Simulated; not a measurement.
# Structure of Lu₂Pt₂O₇

Lu₂Pt₂O₇, cubic, space group Fd3̄m (No. 227), with a = 10.048 Å. This is the relaxed structure, by PBEsol.

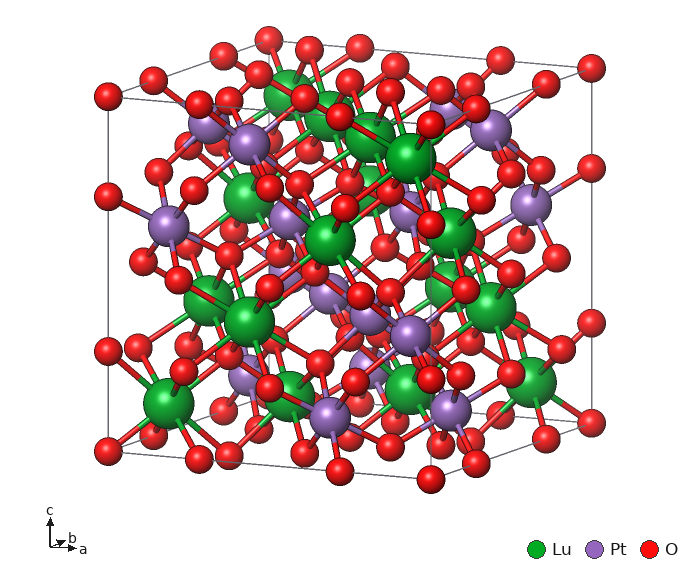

The frame is the conventional cell. Atoms beyond the cell are drawn where they complete the neighbours of those inside.

Each Lu has eight O neighbours, two at 2.18 Å and six at 2.38 Å, at the corners of a distorted cube. Each Pt has six O neighbours, 2.01 Å away. The LuO₈ cubes share edges with one another. Taken together, the bonds run through the whole crystal in three dimensions.

The conventional cell holds 8 formula units in 1014.4 Å³, which makes a density of 11.16 g/cm³. The structure is taken as given: this run doesn't tell whether it is the form that the compound takes at room conditions.

Run time: 20 s on 8 threads of AMD EPYC 7B13 (Zen 3), shared host (cell relaxation, PBEsol, Lu2Pt2O7, 22 atoms, k-mesh 5×5×5, cutoff 420 eV).
